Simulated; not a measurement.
**Run report: K, single-point calculation**

System: K (Cmce, 8 atoms in the cell).
Method: DFT PBE, scalar-relativistic, plane waves, PAW, no spin polarisation.

The structure derives from a Materials Project entry. Figures and captions count atoms from 1; the log counts them from 0 in places.

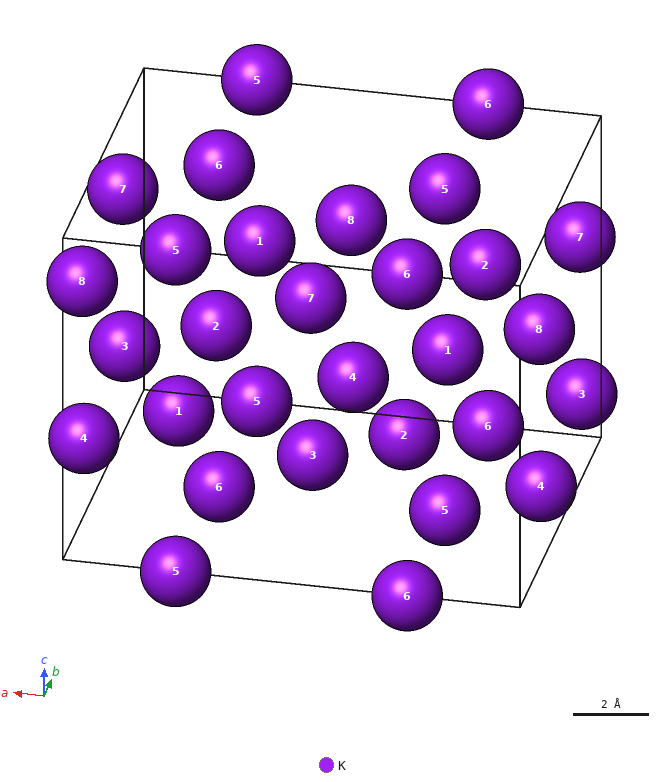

The input geometry (spheres-only view of the cell 2 times as large as that of the calculation, set on its symmetry axes, seen at an oblique angle; atoms are numbered from 1 in the order of the input).

## Input
```yaml
crystal:
  lattice:
    - [6.2847771, -4.98690299, 0.0]
    - [6.2847771, 4.98690299, 0.0]
    - [0.0, 0.0, 9.76707756]
  atoms:
    - { symbol: K, position: [0.74679295, 0.74679295, 0.5] }
    - { symbol: K, position: [0.25320705, 0.25320705, 0.5] }
    - { symbol: K, position: [0.23910316, 0.76089684, 0.26131128] }
    - { symbol: K, position: [0.73910316, 0.26089684, 0.23868872] }
    - { symbol: K, position: [0.75320705, 0.75320705, 0.0] }
    - { symbol: K, position: [0.24679295, 0.24679295, 0.0] }
    - { symbol: K, position: [0.26089684, 0.73910316, 0.76131128] }
    - { symbol: K, position: [0.76089684, 0.23910316, 0.73868872] }
basis:
  ecutwfc: 420
  fft_grid_basis: typed
kpoints:
  mp_grid: { grid: [6, 6, 4] }
hamiltonian:
  xc: pbe
  pseudopotentials: { kind: paw }
scf:
  occupations: { method: gaussian, width: 0.05 }
  n_extra_bands: 8
output:
  forces: true
  stress: false
  eigenvalues: true
  bader: false
  write_density: false
  volumetric_format: npy
  band_densities:
    - { e_range: [-0.25, 0.25] }
    - { e_range: [-1.2, 0.0] }
    - { e_range: [-15.69, -15.57] }
  dos:
    e_range: [-30, 8]
    de: 0.02
    method: { smearing: { sigma: 0.03, scheme: gaussian } }
    projected: { site_lists: { K: [K] } }
checkpoint:
  read: start.run
  write: ck
  compress: false
  write_wavefunctions: false
  write_every: 100000
```

Hardware: 2 threads of Arm Neoverse N1, 98 GiB of memory available, shared host.

Launched with:
```bash
dft run input.yaml --threads 2 --pin off --max-ram 4096MiB --backend cpu --events-out ev --progress --plain --runs-dir out
```

## What the program printed
```
scf.n_extra_bands = 8 over 36 filled bands (N_el = 72.0): the run solves 44 bands
Engine: dft, aarch64-unknown-linux-gnu
Pseudopotentials: kind: paw
Pseudopotential: K, paw, valence charge 9, recommended cutoff 420 eV (normal), K.paw
Functional definition: PBE
  parameter kappa = 0.804
  parameter beta = 0.06672455060314922
  exchange = pbe_x(kappa = kappa, mu = beta*pi^2/3)
  correlation = pbe_c(beta = beta)
Crystal: 8 atoms, lattice volume = 612.231 Å³
Basis set: ecut = 420 eV, 12005 PW (Γ), exchange–correlation on 108×108×144 points (8 copies of the dense FFT grid, shifted against one another)
Bands: 44, of which v1, the nominal top of the filled ones, is band 36 counted from 1 (35 counted from 0)
Symmetry: 8 space group operations
Space group: Cmce (ITA 64), of the structure as read, at distance tolerance 8.5e-5 Å
k-points: 39 of 144
Non-local potential: K, projectors of the file, l = 0: 3, l = 1: 2, l = 2: 2
PAW form: soft (Blöchl's): semilocal exchange-correlation on the pseudo side does not see the compensation charge
PAW one-centre angular grid: K, 110 points (default); XC on 64 Gauss nodes
Initial density: read from a saved state, or passed on in memory by an earlier SCF of this step, an earlier step, the calling program or the single point that the run made first
Stability of the state it starts from, as read at its close in the unpolarized treatment: not read negative (Ritz values of 1 − χ₀K, real part plus size of imaginary part, from 0.98 to 1.3, by its mixing steps under the symmetry group of the SCF that read it)
Initial wavefunctions: pseudopotential atomic-orbital guess
Functional: x = pbe(κ = 0.804, μ = 0.2195149727645171), c = pbe(β = 0.06672455060314922)
iter 1 solved again at ethr=2.94e-9 eV; its pass at ethr=3.10e-3 eV (dr2=2.12e-6 eV) is discarded
SCF iter   1: F=—  HF=-12302.249598 eV  |F-HF|=—  |Δ(HF+E_count)|=         —  Δρ=1.38e-6  dr2=2.14e-8  ethr=2.94e-9  ⟨swp⟩=6.0  Hψ=14400  notcnv=0
preconditioner: auto → Kerker (q_TF=auto, 1.910 Å⁻¹)  [metal: Δε(μ)=0.003 eV  Ē_g=1.799 eV  σ=0.050 eV  W_gap=0.04  n_scr=68 (ndim 8)  ℏωp=4.2 eV  f_vac=0.000  D(μ)=9.10/eV (n_scr^D=48)]
SCF iter   2: F=-12302.249603 eV  HF=-12302.249603 eV  |F-HF|=1.84e-9  |Δ(HF+E_count)|=   4.71e-6  Δρ=8.67e-7  dr2=1.27e-8  ethr=2.97e-11  ⟨swp⟩=10.7  Hψ=7227  notcnv=0
SCF 1 converged in 2 iterations: F = -12302.249603 eV  dr2 = 1.27e-8
  greatest PAW one-centre occupation: 0.988 electrons in one spin orbital (limit 2), on the K atom at site 5 (counted from 0), in its partial waves of l = 0
NSCF: frozen V_eff on 2 k-points
SCF converged after 2 iterations
Free energy (F): -12302.249603 eV
Harris-Foulkes:  -12302.249603 eV  (|F-HF|=1.84e-9)
Internal energy: -12302.238225 eV  (E = F + TS)
E sigma→0 (E₀):  -12302.243914 eV
Entropy (-TS):   -0.011378 eV (-1.422 meV/atom)
Fermi energy:    1.598238 eV
--- Per-component energies (eV) ---
  E_band       = -1155.663222
  E_kinetic    = 2017.002073
  E_local      = -6109.554398  (includes V_loc(G=0)·N_el)
  E_nonlocal   = 103.319466
  E_hartree    = 2184.259197
  E_xc         = -1069.732471
  E_vxc        = -1303.875226  (∫ρ·V_xc dr)
  E_paw        = -6254.710972  (= ΣΔE_a)
  E_vpaw       = -231.074697  (= ΣTr[D̂ρ^β])
  E_aug_tail   = -0.000026  (compensation charges beyond the density's cutoff)
  E_ewald      = -3172.821095
  E_smearing   = -0.011378  (= −TS)
  E_closure    = 0.000000  (closes the sum)
  Σ components = -12302.249603   (vs F -12302.249603, Δ=0.00e0)
--- Forces (eV/Å), atoms counted from 1 ---
  atom   1  K      0.00874199     0.00000000    -0.00000000
  atom   2  K     -0.00874199    -0.00000000     0.00000000
  atom   3  K      0.00000000    -0.02032737    -0.02051560
  atom   4  K     -0.00000000    -0.02032737     0.02051560
  atom   5  K     -0.00874199    -0.00000000     0.00000000
  atom   6  K      0.00874199     0.00000000    -0.00000000
  atom   7  K      0.00000000     0.02032737    -0.02051560
  atom   8  K     -0.00000000     0.02032737     0.02051560
  max |Σ_I F_I| component: 2.02e-18 eV/Å
--- Band table (eV; the first three rows and the last of 39) ---
  k-point 0: bands = ["-30.5503", "-30.5473", "-30.5473", "-30.5470", "-30.5468", "-30.5466", "-30.5462", "-30.5451", "-14.0625", "-14.0617", "-14.0593", "-14.0420", "-14.0406", "-14.0387", "-14.0386", "-14.0372", "-14.0351", "-14.0330", "-14.0323", "-14.0315", "-14.0307", "-14.0274", "-14.0247", "-14.0166", "-14.0161", "-14.0157", "-14.0136", "-14.0062", "-14.0062", "-14.0038", "-14.0035", "-14.0034", "-0.4985", "1.1857", "1.1883", "1.9073", "1.9075", "2.1194", "2.1203", "2.7848", "3.0220", "3.0275", "3.1852", "3.1894"]
  k-point 1: bands = ["-30.5500", "-30.5481", "-30.5472", "-30.5469", "-30.5467", "-30.5465", "-30.5460", "-30.5452", "-14.0600", "-14.0594", "-14.0569", "-14.0440", "-14.0436", "-14.0432", "-14.0409", "-14.0355", "-14.0353", "-14.0340", "-14.0329", "-14.0305", "-14.0249", "-14.0209", "-14.0206", "-14.0197", "-14.0176", "-14.0163", "-14.0109", "-14.0079", "-14.0079", "-14.0079", "-14.0051", "-14.0046", "-0.3857", "0.4808", "2.0133", "2.0254", "2.0254", "2.1793", "2.1799", "2.6631", "2.6636", "2.8555", "2.8579", "2.8704"]
  k-point 2: bands = ["-30.5492", "-30.5492", "-30.5470", "-30.5470", "-30.5467", "-30.5467", "-30.5455", "-30.5455", "-14.0533", "-14.0533", "-14.0529", "-14.0529", "-14.0502", "-14.0502", "-14.0394", "-14.0394", "-14.0283", "-14.0283", "-14.0273", "-14.0273", "-14.0267", "-14.0267", "-14.0194", "-14.0194", "-14.0129", "-14.0129", "-14.0126", "-14.0126", "-14.0102", "-14.0102", "-14.0070", "-14.0070", "-0.0533", "-0.0533", "2.3531", "2.3531", "2.3578", "2.3578", "2.3650", "2.3650", "2.3717", "2.3717", "2.8037", "2.8037"]
  k-point 38: bands = ["-30.5475", "-30.5475", "-30.5473", "-30.5473", "-30.5471", "-30.5471", "-30.5465", "-30.5465", "-14.0499", "-14.0499", "-14.0497", "-14.0497", "-14.0485", "-14.0485", "-14.0463", "-14.0463", "-14.0315", "-14.0315", "-14.0257", "-14.0257", "-14.0183", "-14.0183", "-14.0175", "-14.0175", "-14.0163", "-14.0163", "-14.0153", "-14.0153", "-14.0111", "-14.0111", "-14.0103", "-14.0103", "0.9535", "0.9535", "0.9540", "0.9540", "1.4917", "1.4917", "1.5139", "1.5139", "3.5947", "3.5947", "3.5956", "3.5956"]
--- Band densities, each state counted as filled ---
  window                                       electrons  max residual (eV)  cut levels
  e_range: [-0.25, 0.25]                        3.166667             9.0e-5           0
  e_range: [-1.2, 0]                            5.916667             3.8e-6           0
  e_range: [-15.69, -15.57]                    48.000000             2.0e-6           0
```

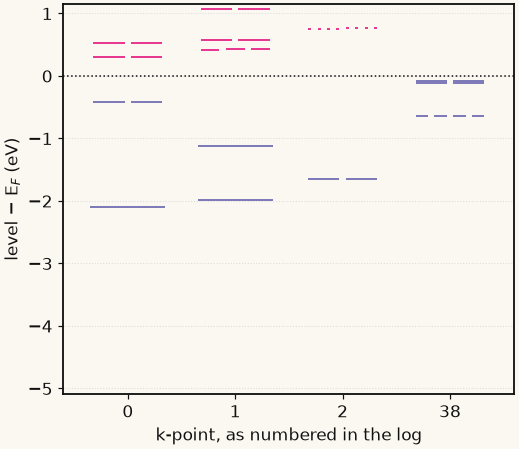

Kohn–Sham levels near the Fermi level (dotted) at the few k-points that the log prints; levels within 0.02 eV of each other stand side by side. The system is metallic on the full mesh.

## Key numbers

- outcome: converged
- space group (tolerance 0.01 Å): Cmce (64)
- electrons treated: 72
- free energy: −12302.2496 eV
- Fermi energy: 1.598 eV
- gap on the k-point mesh: none (metallic)
- largest force (length of the vector): 0.029 eV/Å
- wall time: 59 s (CPU time 2 min)
- peak memory: 1.1 GiB
